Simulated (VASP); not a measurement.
# Gap of Cu2O (Cuprite), level by level, part 3 of 6

Which functional reproduces the measured band gap of Cu2O (Cuprite), and what does it cost? The start is a cell from a database of measured crystal structures.

VASP 6.6.1, plane waves and PAW; the level of theory is named at each step.

So far, least gap on mesh and path (eV): step 2 (bands, level LDA) 0.545; step 3 (bands, level PBEsol) 0.504; step 4 (bands, level PBE) 0.539; step 5 (bands, level r2SCAN) 0.766; step 6 (bands, level TB-mBJ) 0.800.

The database entry behind the starting cell differs from later determinations by our own check (0.1 to 0.3 % short, probably kX units), so it need not match the best structure at ambient conditions.

## 7. Bands with BLYP

This step: BLYP; plane waves and PAW (Cu, O) (VASP 6.6.1).

BLYP comes from molecular chemistry and underbinds dense solids.

INCAR reads:

```
SYSTEM = Cu2O
PREC = Accurate
ENCUT = 520
EDIFF = 1E-06
NELM = 100
ISMEAR = 0
SIGMA = 0.02
LREAL = .FALSE.
ALGO = Normal
GGA = B5
ALDAX = 1
AGGAX = 1
AGGAC = 1
ALDAC = 0
NBANDS = 44
LASPH = .TRUE.
LORBIT = 11
LWAVE = .FALSE.
LCHARG = .FALSE.
KPAR = 2
NCORE = 4
```

POSCAR reads:

```
Cu2O
1.0
    4.2600000000      0.0000000000      0.0000000000
    0.0000000000      4.2600000000      0.0000000000
    0.0000000000      0.0000000000      4.2600000000
Cu O
4 2
Direct
    0.2500000000      0.2500000000      0.2500000000
    0.2500000000      0.7500000000      0.7500000000
    0.7500000000      0.7500000000      0.2500000000
    0.7500000000      0.2500000000      0.7500000000
    0.0000000000      0.0000000000      0.0000000000
    0.5000000000      0.5000000000      0.5000000000
```

KPOINTS reads:

```
Automatic mesh
0
Gamma
3 3 3
0 0 0
```

KPOINTS_OPT reads:

```
Line mode
16
Line-mode
Reciprocal
  0.00000000   0.00000000   0.00000000 GAMMA
  0.00000000   0.50000000   0.00000000 X

  0.00000000   0.50000000   0.00000000 X
  0.50000000   0.50000000   0.00000000 M

  0.50000000   0.50000000   0.00000000 M
  0.00000000   0.00000000   0.00000000 GAMMA

  0.00000000   0.00000000   0.00000000 GAMMA
  0.50000000   0.50000000   0.50000000 R

  0.50000000   0.50000000   0.50000000 R
  0.00000000   0.50000000   0.00000000 X

  0.50000000   0.50000000   0.00000000 M
  0.50000000   0.50000000   0.50000000 R
```

PAW data sets: Cu and O (PBE family, release 64).

Launch:

```console
$ mpirun -np 8 vasp_std
```

Numbers of over 12 decimals in the logs are rounded to 6 here.

What it wrote:

```text
[banner, memory and clock lines left out]
running    8 mpi-ranks, on    1 nodes
[...]
[... a notice as in an earlier step ...]

 LDA part: xc-table for (Slater(with rela. corr.)+VWN5), standard interpolation
 POSCAR, INCAR and KPOINTS ok, starting setup
[...]
entering main loop
       N       E                     dE             d eps       ncg     rms          rms(c)
DAV:   1     0.568812656660E+03    0.56881E+03   -0.23569E+04   352   0.198E+03
DAV:   2     0.722828376422E+02   -0.49653E+03   -0.45838E+03   352   0.409E+02
DAV:   3    -0.251164433407E+02   -0.97399E+02   -0.91314E+02   384   0.193E+02
DAV:   4    -0.310863413457E+02   -0.59699E+01   -0.58842E+01   476   0.559E+01
[...]
DAV:  12    -0.246767715543E+02    0.40545E-04   -0.28816E-04   456   0.166E-01    0.116E-02
DAV:  13    -0.246767709057E+02    0.64858E-06   -0.28924E-05   388   0.602E-02    0.330E-03
DAV:  14    -0.246767710132E+02   -0.10755E-06   -0.42032E-06   380   0.265E-02
   1 F= -.24676771E+02 E0= -.24676771E+02  d E =-.294904E-23
 Start KPOINTS_OPT (optional k-point list driver)
k-point batch [1-4\96]
       N       E                     dE             ncg
DAV:   1     0.253134748113E+04    0.21960E+04      360
DAV:   2     0.626213033624E+03   -0.19051E+04      352
DAV:   3     0.253569297308E+03   -0.37264E+03      384
DAV:   4     0.228690766223E+03   -0.24879E+02      488
DAV:   5     0.228395776439E+03   -0.29499E+00      424
DAV:   6     0.228388538799E+03   -0.72376E-02      504
DAV:   7     0.228388413353E+03   -0.12545E-03      464
DAV:   8     0.228388408317E+03   -0.50363E-05      440
DAV:   9     0.228388408175E+03   -0.14161E-06      304
[...]
k-point batch [93-96\96]
       N       E                     dE             ncg
DAV:   1     0.247820510251E+04   -0.54875E+04      360
DAV:   2     0.590647642958E+03   -0.18876E+04      352
DAV:   3     0.235009034445E+03   -0.35564E+03      368
DAV:   4     0.217095209606E+03   -0.17914E+02      480
DAV:   5     0.216885238377E+03   -0.20997E+00      416
DAV:   6     0.216879931122E+03   -0.53073E-02      448
DAV:   7     0.216879737011E+03   -0.19411E-03      440
DAV:   8     0.216879728847E+03   -0.81644E-05      348
DAV:   9     0.216879728364E+03   -0.48275E-06      320
```

Elapsed: 50 s, on 8 MPI ranks of Intel Xeon Platinum 8488C (Sapphire Rapids), shared host; peak memory 1.1 GiB; 5.3 min of CPU time.

Parts of OUTCAR (step 7):

```text
  Total        4.8503163      4.8503163      4.8503163      0.0000000      0.0000000      0.0000000
  in kB      100.5198525    100.5198525    100.5198525      0.0000000      0.0000000      0.0000000
  external PRESSURE =     100.5198525 kB  Pullay stress =       0.0000000 kB

 POSITION                                       TOTAL-FORCE (eV/Angst)
 -----------------------------------------------------------------------------------
      1.06500      1.06500      1.06500        -0.000000      0.000000      0.000000
      1.06500      3.19500      3.19500        -0.000000      0.000000      0.000000
      3.19500      3.19500      1.06500        -0.000000      0.000000     -0.000000
      3.19500      1.06500      3.19500         0.000000     -0.000000     -0.000000
      0.00000      0.00000      0.00000         0.000000     -0.000000     -0.000000
      2.13000      2.13000      2.13000         0.000000     -0.000000     -0.000000
 -----------------------------------------------------------------------------------
    total drift:                               -0.000000      0.000000      0.000000

  FREE ENERGIE OF THE ION-ELECTRON SYSTEM (eV)
  ---------------------------------------------------
  free  energy   TOTEN  =       -24.6767710132 eV

  energy  without entropy=      -24.6767710132  energy(sigma->0) =      -24.67677101

[... 2 parts as in an earlier step ...]

[... 1 further part left out ...]
[key lines of the parts left out:]
E-fermi :   5.2393
```

At this level the cell is under a pressure of 10.1 GPa, so at these settings it is away from equilibrium.

The electronic bands at the labelled points (eV, zero at the valence-band top; v1 is the highest filled band, c1 the lowest empty one):

| point | v4 | v3 | v2 | v1 | c1 | c2 | c3 | c4 |
| --- | --- | --- | --- | --- | --- | --- | --- | --- |
| Γ | -1.59 | 0.00 | 0.00 | 0.00 | 0.67 | 1.45 | 1.45 | 8.00 |
| X | -1.19 | -1.19 | -0.39 | -0.39 | 2.40 | 2.40 | 4.41 | 4.41 |
| M | -1.21 | -1.21 | -0.65 | -0.65 | 2.10 | 2.10 | 3.99 | 3.99 |
| Γ | -1.59 | 0.00 | 0.00 | 0.00 | 0.67 | 1.45 | 1.45 | 8.00 |
| R | -0.96 | -0.58 | -0.58 | -0.58 | 2.66 | 2.66 | 2.66 | 4.97 |
| X | -1.19 | -1.19 | -0.39 | -0.39 | 2.40 | 2.40 | 4.41 | 4.41 |
| jump to M | -1.21 | -1.21 | -0.65 | -0.65 | 2.10 | 2.10 | 3.99 | 3.99 |
| R | -0.96 | -0.58 | -0.58 | -0.58 | 2.66 | 2.66 | 2.66 | 4.97 |

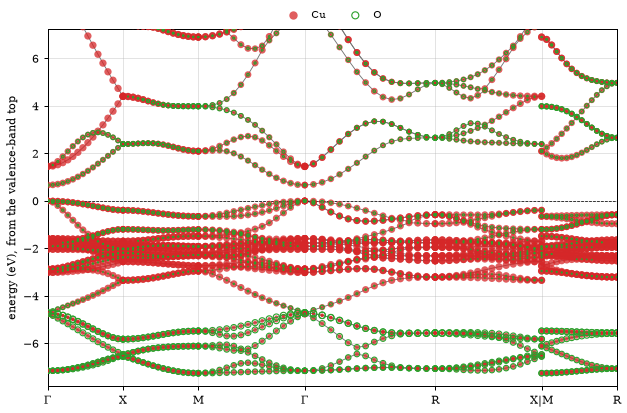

Electronic bands along the path; dots are coloured as in the legend, and their area grows with the weight.

The gap is 0.67 eV, direct at Γ. Against LDA that is +0.12 eV; this run took 1.3 times the core time. The direct gap lies -1.50 eV from the measured 2.17 eV.

## 8. Bands with AM05

This step: AM05; plane waves and PAW (Cu, O) (VASP 6.6.1).

AM05 is built from the electron gas and the surface model, and does well on lattice constants.

Edit INCAR of step 7 so:

```diff
@@ -9,7 +9,3 @@
 ALGO = Normal
-GGA = B5
-ALDAX = 1
-AGGAX = 1
-AGGAC = 1
-ALDAC = 0
+GGA = AM
 NBANDS = 44
```

POSCAR is that of step 7.

KPOINTS is that of step 7.

KPOINTS_OPT is that of step 7.

Launch:

```console
$ mpirun -np 8 vasp_std
```

What it wrote:

```text
[... set-up lines as in an earlier step ...]
 entering main loop
       N       E                     dE             d eps       ncg     rms          rms(c)
DAV:   1     0.557544849193E+03    0.55754E+03   -0.23492E+04   352   0.197E+03
DAV:   2     0.653462961507E+02   -0.49220E+03   -0.45511E+03   352   0.406E+02
DAV:   3    -0.287239147190E+02   -0.94070E+02   -0.88052E+02   392   0.190E+02
DAV:   4    -0.343872776835E+02   -0.56634E+01   -0.55769E+01   476   0.543E+01
[...]
DAV:  12    -0.285137781054E+02    0.10681E-03   -0.30104E-04   456   0.188E-01    0.160E-02
DAV:  13    -0.285137815736E+02   -0.34682E-05   -0.68703E-05   480   0.952E-02    0.623E-03
DAV:  14    -0.285137814013E+02    0.17231E-06   -0.47355E-06   348   0.323E-02
   1 F= -.28513781E+02 E0= -.28513781E+02  d E =-.107994E-18
 Start KPOINTS_OPT (optional k-point list driver)
k-point batch [1-4\96]
       N       E                     dE             ncg
DAV:   1     0.241044947303E+04    0.20751E+04      360
DAV:   2     0.513652698035E+03   -0.18968E+04      352
DAV:   3     0.148837000333E+03   -0.36482E+03      404
DAV:   4     0.125637056579E+03   -0.23200E+02      488
DAV:   5     0.125377615393E+03   -0.25944E+00      428
DAV:   6     0.125373128324E+03   -0.44871E-02      484
DAV:   7     0.125373034929E+03   -0.93394E-04      460
DAV:   8     0.125373032184E+03   -0.27455E-05      428
DAV:   9     0.125373032054E+03   -0.12950E-06      292
[...]
k-point batch [93-96\96]
       N       E                     dE             ncg
DAV:   1     0.235772157083E+04   -0.56080E+04      360
DAV:   2     0.478836902438E+03   -0.18789E+04      352
DAV:   3     0.131311933576E+03   -0.34752E+03      368
DAV:   4     0.113959381498E+03   -0.17353E+02      480
DAV:   5     0.113762195631E+03   -0.19719E+00      432
DAV:   6     0.113757854535E+03   -0.43411E-02      460
DAV:   7     0.113757718819E+03   -0.13572E-03      432
DAV:   8     0.113757711674E+03   -0.71440E-05      364
DAV:   9     0.113757711279E+03   -0.39542E-06      328
```

Run time: 44 s. Hardware: 8 MPI ranks; peak memory 1.1 GiB.

From OUTCAR (step 8):

```text
  Total       -0.7509577     -0.7509577     -0.7509577      0.0000000      0.0000000      0.0000000
  in kB      -15.5631412    -15.5631412    -15.5631412      0.0000000      0.0000000      0.0000000
  external PRESSURE =     -15.5631412 kB  Pullay stress =       0.0000000 kB

 POSITION                                       TOTAL-FORCE (eV/Angst)
 -----------------------------------------------------------------------------------
      1.06500      1.06500      1.06500         0.000000     -0.000000     -0.000000
      1.06500      3.19500      3.19500        -0.000000      0.000000     -0.000000
      3.19500      3.19500      1.06500         0.000000     -0.000000      0.000000
      3.19500      1.06500      3.19500        -0.000000     -0.000000      0.000000
      0.00000      0.00000      0.00000         0.000000      0.000000      0.000000
      2.13000      2.13000      2.13000         0.000000      0.000000     -0.000000
 -----------------------------------------------------------------------------------
    total drift:                               -0.000000      0.000000      0.000000

  FREE ENERGIE OF THE ION-ELECTRON SYSTEM (eV)
  ---------------------------------------------------
  free  energy   TOTEN  =       -28.5137814013 eV

  energy  without entropy=      -28.5137814013  energy(sigma->0) =      -28.51378140

[... 2 parts as in an earlier step ...]

[... 1 further part left out ...]
[key lines of the parts left out:]
E-fermi :   4.8053
```

Electronic bands along the path, in eV, zero at the valence-band top; v1 is the highest filled band, c1 the lowest empty one:

| point | v4 | v3 | v2 | v1 | c1 | c2 | c3 | c4 |
| --- | --- | --- | --- | --- | --- | --- | --- | --- |
| Γ | -1.58 | 0.00 | 0.00 | 0.00 | 0.51 | 1.19 | 1.19 | 7.93 |
| X | -1.19 | -1.19 | -0.40 | -0.40 | 2.25 | 2.25 | 4.20 | 4.20 |
| M | -1.20 | -1.20 | -0.66 | -0.66 | 1.88 | 1.88 | 3.83 | 3.83 |
| Γ | -1.58 | 0.00 | 0.00 | 0.00 | 0.51 | 1.19 | 1.19 | 7.93 |
| R | -1.02 | -0.57 | -0.57 | -0.57 | 2.42 | 2.42 | 2.42 | 4.87 |
| X | -1.19 | -1.19 | -0.40 | -0.40 | 2.25 | 2.25 | 4.20 | 4.20 |
| jump to M | -1.20 | -1.20 | -0.66 | -0.66 | 1.88 | 1.88 | 3.83 | 3.83 |
| R | -1.02 | -0.57 | -0.57 | -0.57 | 2.42 | 2.42 | 2.42 | 4.87 |

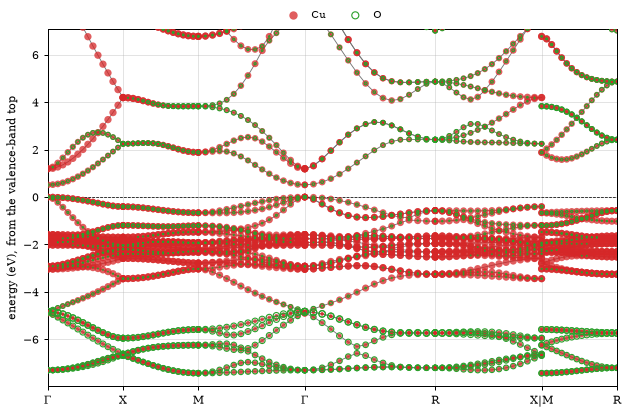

Electronic bands along the path; dots are coloured as in the legend, and their area grows with the weight.

The gap is 0.51 eV, direct at Γ. Against LDA that is -0.03 eV; the cost is about the same. The direct gap lies -1.66 eV from the measured 2.17 eV.

## 9. Starting orbitals for the hybrid

This step: PBE; plane waves and PAW (Cu, O) (VASP 6.6.1).

A hybrid converges badly from random orbitals, so a cheap semilocal run writes a WAVECAR on the same mesh first.

INCAR reads:

```
SYSTEM = Cu2O
PREC = Accurate
ENCUT = 520
EDIFF = 1E-05
NELM = 100
ISMEAR = 0
SIGMA = 0.02
LREAL = .FALSE.
ALGO = Normal
GGA = PE
NBANDS = 34
LASPH = .TRUE.
LORBIT = 11
LWAVE = .TRUE.
LCHARG = .FALSE.
KPAR = 2
NCORE = 4
```

POSCAR is that of step 8.

KPOINTS is that of step 8.

Launch:

```console
$ mpirun -np 8 vasp_std
```

What it wrote:

```text
[... set-up lines as in an earlier step ...]
 entering main loop
       N       E                     dE             d eps       ncg     rms          rms(c)
DAV:   1     0.532711324684E+03    0.53271E+03   -0.25415E+04   272   0.259E+03
DAV:   2     0.597567673349E+02   -0.47295E+03   -0.45845E+03   272   0.475E+02
DAV:   3    -0.275933820769E+02   -0.87350E+02   -0.83925E+02   392   0.224E+02
DAV:   4    -0.332831970948E+02   -0.56898E+01   -0.56283E+01   412   0.621E+01
DAV:   5    -0.333392139556E+02   -0.56017E-01   -0.55954E-01   366   0.790E+00    0.184E+01
DAV:   6    -0.302694148144E+02    0.30698E+01   -0.59297E+01   362   0.144E+02    0.122E+01
DAV:   7    -0.271539087548E+02    0.31155E+01   -0.14651E+01   338   0.915E+01    0.325E+00
DAV:   8    -0.272490955344E+02   -0.95187E-01   -0.17717E+00   334   0.790E+00    0.165E+00
DAV:   9    -0.272253988042E+02    0.23697E-01   -0.90291E-02   364   0.429E+00    0.573E-01
DAV:  10    -0.272207438763E+02    0.46549E-02   -0.35974E-02   366   0.291E+00    0.289E-01
DAV:  11    -0.272196432347E+02    0.11006E-02   -0.78571E-03   404   0.108E+00    0.822E-02
DAV:  12    -0.272195448445E+02    0.98390E-04   -0.11074E-03   382   0.354E-01    0.197E-02
DAV:  13    -0.272195590602E+02   -0.14216E-04   -0.13509E-04   326   0.166E-01    0.944E-03
DAV:  14    -0.272195576485E+02    0.14116E-05   -0.10806E-05   154   0.731E-02
   1 F= -.27219558E+02 E0= -.27219558E+02  d E =-.193583E-14
 writing wavefunctions
```

Run time: 6.6 s. Hardware: 8 MPI ranks; peak memory 0.99 GiB.

From OUTCAR (step 9):

```text
   k-points           NKPTS =      4   k-points in BZ     NKDIM =      4   number of bands    NBANDS=     34

   NELECT =      56.0000    total number of electrons

 E-fermi :   4.8913

 k-point     1 :       0.0000    0.0000    0.0000
  band No.  band energies     occupation
    ...
     24       3.2065      2.00000
     25       3.2065      2.00000
     26       4.7870      2.00000
     27       4.7870      2.00000
     28       4.7870      2.00000
     29       5.3261      0.00000
     30       6.0269      0.00000
     31       6.0269      0.00000
     32      12.7335      0.00000
     33      12.7335      0.00000
    ...

  Total        2.1229458      2.1229458      2.1229458      0.0000000      0.0000000     -0.0000000
  in kB       43.9967600     43.9967600     43.9967600      0.0000000      0.0000000     -0.0000000
  external PRESSURE =      43.9967600 kB  Pullay stress =       0.0000000 kB

 POSITION                                       TOTAL-FORCE (eV/Angst)
 -----------------------------------------------------------------------------------
      1.06500      1.06500      1.06500         0.000000     -0.000000      0.000000
      1.06500      3.19500      3.19500         0.000000     -0.000000     -0.000000
      3.19500      3.19500      1.06500        -0.000000      0.000000      0.000000
      3.19500      1.06500      3.19500         0.000000      0.000000      0.000000
      0.00000      0.00000      0.00000        -0.000000      0.000000     -0.000000
      2.13000      2.13000      2.13000        -0.000000     -0.000000      0.000000
 -----------------------------------------------------------------------------------
    total drift:                               -0.000000      0.000000      0.000000

  FREE ENERGIE OF THE ION-ELECTRON SYSTEM (eV)
  ---------------------------------------------------
  free  energy   TOTEN  =       -27.2195576485 eV

  energy  without entropy=      -27.2195576485  energy(sigma->0) =      -27.21955765

[... 8 parts as in an earlier step ...]

[... 6 further parts left out ...]
```

The gap is read on the k-mesh alone, so it is an upper bound where the band edges lie off the mesh.

A gap read on the k-mesh alone can miss the band edges.

Numbers from this step:

```
bands                          : 34
free energy (TOTEN)            : -27.22 eV
Fermi energy                   : 4.891 eV
pressure                       : 4.400 GPa
gap on the k-mesh              : 0.5391 eV
least direct gap on the k-mesh : 0.5391 eV
```

[end of part 3 of 6]

[Lines on the potential files, build, host, timing and source positions are cut from VASP's logs without a mark.]

[Logs are printed without paths, hosts, clocks, repeated set-up lines and the standing remarks that a program may print on its own settings, such as how far it seeks lower states.]

[Hosts, paths, dates, database ids (printed as entryN), source tags and the programs' standing remarks are cut or masked in the printed files.]

[A measured line is paired with the nearest computed mode of its activity, which favours agreement.]

[In band tables of VASP the shares of atoms and orbitals are scaled to a sum of 1 inside the atoms' spheres.]
